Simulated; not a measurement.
W: single-point calculation

W (P1, 8 atoms in the cell), computed with DFT PBEsol, scalar-relativistic, plane waves, PAW, no spin polarisation.

The structure derives from an entry of the Crystallography Open Database. It belongs to a series of runs on one base structure; here: all atoms moved at random (sigma 0.15 A a component), cell strained at random (sigma 0.05). Figures and captions count atoms from 1; the log counts them from 0 in places.

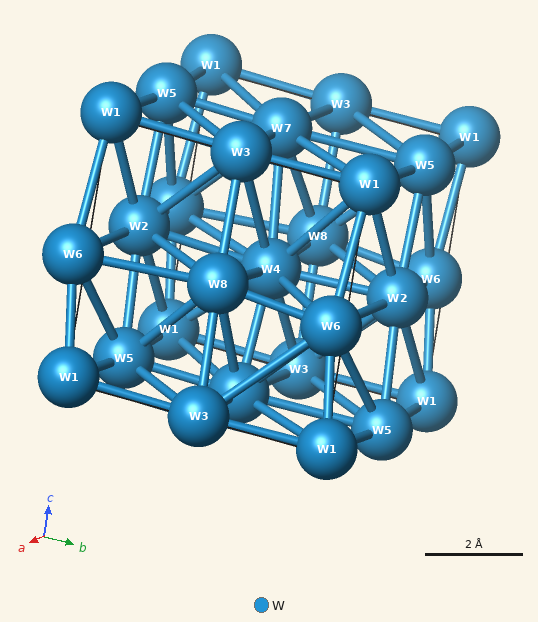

*The structure (ball-and-stick view of the cell of the calculation, set on other vectors, seen slightly off an axis; atoms are numbered from 1 in the order of the input). An atom can appear more than once, as a periodic image.*

Near neighbours in the periodic cell (some may lie outside the picture): W has 12 W at 2.47 to 3.29 Å; W has 13 W at 2.47 to 3.37 Å.

The input
```yaml
crystal:
  lattice:
    - [-0.1013803801, 4.2249614883, 3.4984406313]
    - [4.1296893652, -0.3337042716, 3.7307645228]
    - [4.1068502252, 4.4344462398, -0.3108651316]
  atoms:
    - { symbol: W, position: [0.0376738091, -0.0018292532, -0.0142186882] }
    - { symbol: W, position: [-0.0115768575, 0.0136378964, 0.4916865312] }
    - { symbol: W, position: [0.0254658969, 0.5042425669, -0.0043351879] }
    - { symbol: W, position: [-0.001090399, 0.5101627537, 0.527333882] }
    - { symbol: W, position: [0.5001990329, 0.0326940096, -0.012854463] }
    - { symbol: W, position: [0.4580982753, -0.0452734748, 0.5267062882] }
    - { symbol: W, position: [0.4838827325, 0.4820884413, -0.0041328842] }
    - { symbol: W, position: [0.5073475099, 0.5042770602, 0.4898145218] }
basis:
  ecutwfc: 420
kpoints:
  mp_grid: { grid: [10, 10, 10] }
hamiltonian:
  xc: pbesol
scf:
  occupations: { method: gaussian, width: 0.15 }
output:
  forces: true
  stress: true
  eigenvalues: true
```

Launched with:
```bash
dft run input.yaml --threads 2 --pin off --max-ram 5120MiB --backend cpu --events-out ev --progress --plain --runs-dir out
```

The program's output
```
Engine: dft, x86_64-unknown-linux-gnu
Pseudopotentials: kind: paw
Pseudopotential: W, paw, valence charge 14, recommended cutoff 420 eV (normal), W.paw
Functional definition: PBEsol
  exchange = pbesol_x
  correlation = pbesol_c
Crystal: 8 atoms, lattice volume = 140.685 Å³
Basis set: ecut = 420 eV, 2765 PW (Γ), exchange–correlation on 80×80×90 points (8 copies of the dense FFT grid, shifted against one another)
Bands: 68, of which v1, the nominal top of the filled ones, is band 56 counted from 1 (55 counted from 0)
Symmetry: 1 space group operations
Space group: P1 (ITA 1), of the structure as read, at distance tolerance 5.2e-5 Å
k-points: 504 of 1000 (time reversal used)
Non-local potential: W, projectors of the file, l = 0: 3, l = 1: 2, l = 2: 2, l = 3: 1
PAW form: soft (Blöchl's): semilocal exchange-correlation on the pseudo side does not see the compensation charge
PAW frozen core: W, regenerated for the run's functional, and the local potential with it (the file was generated under x = pbe(κ = 0.804, μ = 0.2195149727645171), c = pbe(β = 0.06672455060314922))
PAW one-centre angular grid: W, 590 points (default); XC on 64 Gauss nodes
Initial density: superposition of atomic densities (neutral atoms: chi_scale 0, normalization atom), corrected by the library's trained network
Initial wavefunctions: pseudopotential atomic-orbital guess
Functional: x = pbesol(κ = 0.804, μ = 0.12345679012345678), c = pbesol(β = 0.046)
SCF iter   1: F=—  HF=-82047.565341 eV  |F-HF|=—  |Δ(HF+E_count)|=         —  Δρ=5.86e-3  dr2=5.82e-2  ethr=1.77e-3  ⟨swp⟩=4.1  Hψ=125255  notcnv=0
preconditioner: auto → Kerker (q_TF=auto, 2.627 Å⁻¹)  [metal: Δε(μ)=0.001 eV  Ē_g=4.568 eV  σ=0.150 eV  W_gap=0.00  n_scr=48 (ndim 8)  ℏωp=21.7 eV  f_vac=0.000  D(μ)=5.28/eV (n_scr^D=46)]
SCF iter   2: F=—  HF=-82047.555741 eV  |F-HF|=—  |Δ(HF+E_count)|=   9.60e-3  Δρ=3.35e-3  dr2=2.14e-2  ethr=5.19e-5  ⟨swp⟩=1.0  Hψ=39816  notcnv=0
SCF iter   3: F=—  HF=-82047.550488 eV  |F-HF|=—  |Δ(HF+E_count)|=   5.25e-3  Δρ=4.03e-4  dr2=3.77e-4  ethr=1.91e-5  ⟨swp⟩=2.0  Hψ=44730  notcnv=0
SCF iter   4: F=—  HF=-82047.550384 eV  |F-HF|=—  |Δ(HF+E_count)|=   1.04e-4  Δρ=9.06e-5  dr2=1.09e-5  ethr=3.37e-7  ⟨swp⟩=2.0  Hψ=44870  notcnv=0
SCF iter   5: F=—  HF=-82047.550431 eV  |F-HF|=—  |Δ(HF+E_count)|=   4.66e-5  Δρ=1.94e-5  dr2=6.70e-7  ethr=9.71e-9  ⟨swp⟩=2.0  Hψ=44937  notcnv=0
SCF iter   6: F=-82047.550431 eV  HF=-82047.550431 eV  |F-HF|=1.13e-8  |Δ(HF+E_count)|=   1.66e-7  Δρ=4.10e-6  dr2=2.54e-8  ethr=8.93e-11  ⟨swp⟩=10.4  Hψ=143958  notcnv=0
SCF 1 converged in 6 iterations: F = -82047.550431 eV  dr2 = 2.54e-8
  greatest PAW one-centre occupation: 1.000 electrons in one spin orbital (limit 2), on the W atom at site 3 (counted from 0), in its partial waves of l = 0
```

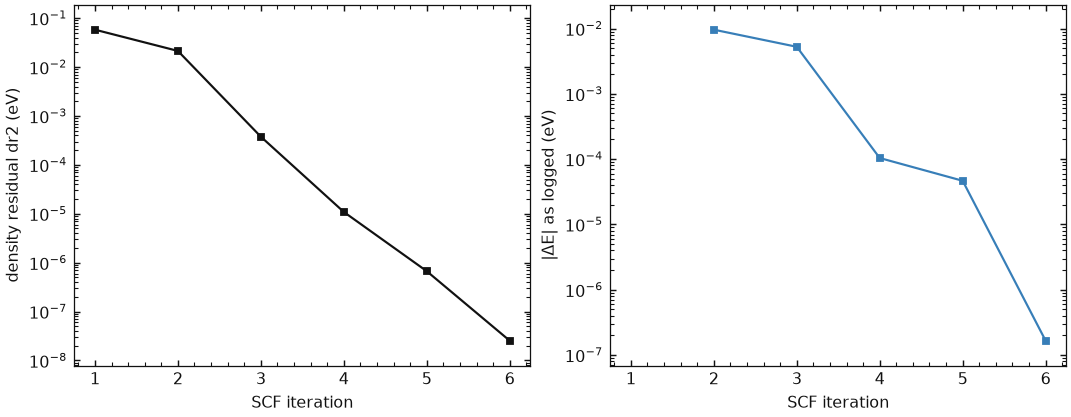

*Convergence of the self-consistent field: density residual dr2 and size of the energy change against the SCF iteration.*

The residual falls at every step.

```
SCF converged after 6 iterations
Free energy (F): -82047.550431 eV
Harris-Foulkes:  -82047.550431 eV  (|F-HF|=1.13e-8)
Internal energy: -82047.490676 eV  (E = F + TS)
E sigma→0 (E₀):  -82047.520553 eV
Entropy (-TS):   -0.059755 eV (-7.469 meV/atom)
Fermi energy:    19.752293 eV
--- Per-component energies (eV) ---
  E_band       = -938.638162
  E_kinetic    = 3578.172777
  E_local      = -5634.334371  (includes V_loc(G=0)·N_el)
  E_nonlocal   = 28.938127
  E_hartree    = 1999.588014
  E_xc         = -2110.472005
  E_vxc        = -1894.473098  (∫ρ·V_xc dr)
  E_paw        = -67487.904254  (= ΣΔE_a)
  E_vpaw       = -1016.118157  (= ΣTr[D̂ρ^β])
  E_aug_tail   = -0.000498  (compensation charges beyond the density's cutoff)
  E_ewald      = -12423.252802
  E_core_change = 1.774337  (= ΣΔE_core)
  E_smearing   = -0.059755  (= −TS)
  E_closure    = -0.000000  (closes the sum)
  Σ components = -82047.550431   (vs F -82047.550431, Δ=0.00e0)
--- Forces (eV/Å), atoms counted from 1 ---
  atom   1  W      1.42728224    -0.73826974    -0.93976909
  atom   2  W     -0.06590305     0.26110499    -0.58222095
  atom   3  W      0.80121525    -1.77687792    -0.99628868
  atom   4  W     -1.16931832    -1.15136015     0.05850028
  atom   5  W     -1.82268034     1.31474502    -0.55777001
  atom   6  W      0.49794066     0.18586412     2.32441741
  atom   7  W      1.63805486     2.29157922     1.11084518
  atom   8  W     -1.30660024    -0.38678530    -0.41768563
  max |Σ_I F_I| component: 2.85e-5 eV/Å
--- Stress (GPa, compression-positive) ---
       -9.154027       1.750655       1.468747
        1.750656     -14.698019       6.410927
        1.468747       6.410927     -22.182210
  P = ⅓ Tr σ = -15.3448 GPa (-153.448 kbar)
--- Band table (eV; the first three rows and the last of 504) ---
  k-point 0: bands = ["-54.2038", "-54.1432", "-54.1216", "-54.0951", "-54.0720", "-54.0606", "-53.9904", "-53.9705", "-19.0946", "-19.0103", "-18.9705", "-18.9411", "-18.9102", "-18.8715", "-18.8531", "-18.5693", "-18.4961", "-18.3868", "-18.3610", "-18.2791", "-18.1809", "-18.0779", "-18.0576", "-18.0316", "-17.9699", "-17.9379", "-17.9003", "-17.8936", "-17.7788", "-17.7503", "-17.7077", "-17.6251", "10.9028", "14.1420", "14.2014", "14.3443", "14.3780", "14.4062", "14.4623", "14.6194", "15.1415", "15.6976", "15.7781", "17.2119", "17.3997", "17.4813", "17.5957", "17.7687", "18.3453", "19.4263", "19.4870", "19.6692", "20.0697", "20.3373", "20.3745", "20.6371", "20.8506", "20.9469", "21.1177", "21.2345", "21.9122", "22.3104", "22.6267", "22.7485", "22.9293", "22.9875", "23.0794", "23.2310"]
  k-point 1: bands = ["-54.2024", "-54.1442", "-54.1213", "-54.0956", "-54.0719", "-54.0609", "-53.9903", "-53.9708", "-19.0900", "-19.0046", "-18.9656", "-18.9336", "-18.9012", "-18.8572", "-18.8489", "-18.5667", "-18.4937", "-18.3898", "-18.3641", "-18.2850", "-18.1861", "-18.0902", "-18.0622", "-18.0403", "-17.9786", "-17.9405", "-17.9016", "-17.8925", "-17.7814", "-17.7538", "-17.7082", "-17.6265", "10.9962", "14.1170", "14.2790", "14.3763", "14.4438", "14.4944", "14.5376", "14.6736", "15.1955", "15.7263", "15.8358", "17.2234", "17.3983", "17.4803", "17.6063", "17.7486", "18.2787", "19.2072", "19.2386", "19.4454", "19.9732", "20.3561", "20.4074", "20.5218", "20.7521", "20.8562", "21.0388", "21.2178", "21.6055", "22.1197", "22.5264", "22.7678", "22.9021", "23.0020", "23.1231", "23.2548"]
  k-point 2: bands = ["-54.1983", "-54.1473", "-54.1201", "-54.0967", "-54.0717", "-54.0617", "-53.9900", "-53.9715", "-19.0776", "-18.9891", "-18.9520", "-18.9142", "-18.8793", "-18.8428", "-18.8093", "-18.5589", "-18.4843", "-18.3987", "-18.3724", "-18.2984", "-18.2031", "-18.1300", "-18.0899", "-18.0511", "-17.9983", "-17.9492", "-17.9034", "-17.8892", "-17.7878", "-17.7625", "-17.7089", "-17.6300", "11.2688", "14.0154", "14.4936", "14.5253", "14.6288", "14.6955", "14.7572", "14.8278", "15.3496", "15.8092", "16.0067", "17.1995", "17.3098", "17.4697", "17.6641", "17.7581", "18.0822", "18.7216", "18.7767", "18.9351", "19.5838", "19.9231", "20.3363", "20.4805", "20.5547", "20.6436", "20.9961", "21.1694", "21.2509", "21.6188", "22.2943", "22.6433", "22.8174", "22.9787", "23.0419", "23.1754"]
  k-point 503: bands = ["-54.1524", "-54.1485", "-54.1325", "-54.1158", "-54.0684", "-54.0616", "-53.9948", "-53.9840", "-18.9079", "-18.8014", "-18.7933", "-18.7324", "-18.7279", "-18.6227", "-18.5904", "-18.5134", "-18.4730", "-18.4652", "-18.3991", "-18.3311", "-18.2883", "-18.2618", "-18.2011", "-18.1368", "-18.1235", "-18.0768", "-18.0156", "-17.9585", "-17.9259", "-17.8850", "-17.8229", "-17.7763", "13.1971", "13.4225", "15.1027", "15.4813", "15.5194", "15.6135", "15.6709", "15.8173", "16.3523", "16.7945", "16.9764", "17.1404", "17.3409", "17.4080", "17.4822", "18.0054", "18.0425", "18.2109", "18.2528", "18.4856", "18.6058", "18.9488", "19.2235", "19.3415", "19.7655", "19.9683", "20.1913", "20.1983", "20.5251", "20.7308", "21.0531", "21.3033", "21.3927", "21.4894", "21.7687", "22.3096"]
```

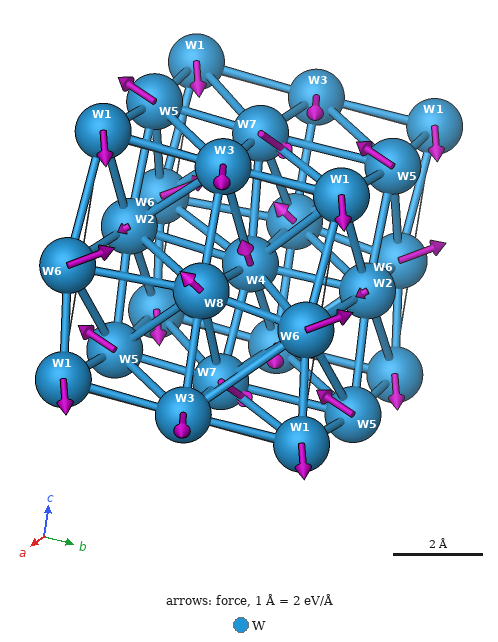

*Forces on the atoms as pink arrows (ball-and-stick view of the cell of the calculation, set on other vectors, seen slightly off an axis; atoms are numbered from 1 in the order of the input).*

The largest act on W7 (3.03 eV/Å); W6 (2.38 eV/Å); W5 (2.32 eV/Å); W3 (2.19 eV/Å), among others. The geometry is not a stationary point of this energy.

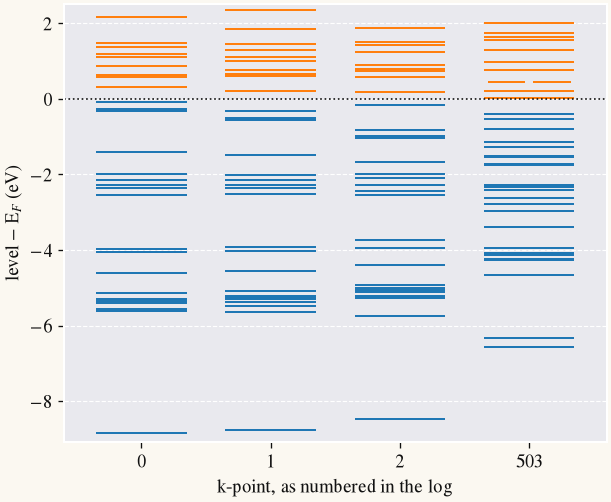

*Kohn–Sham levels near the Fermi level (dotted) at the few k-points that the log prints; levels within 0.02 eV of each other stand side by side.*

The system is metallic on the full mesh.

Key numbers

```csv
quantity,value
outcome,converged
space group (tolerance 0.01 Å),P1 (1)
electrons treated,112
free energy,−82047.5504 eV
Fermi energy,19.752 eV
gap on the k-point mesh,none (metallic)
pressure,−15.34 GPa
largest force (length of the vector),3.028 eV/Å
hardware,"2 threads of AMD EPYC (Zen 3), 32 GiB of memory available, shared host"
wall time,2 min (CPU time 4 min)
peak memory,2.9 GiB
```

Remarks

Spin–orbit coupling is left out, which matters for W.
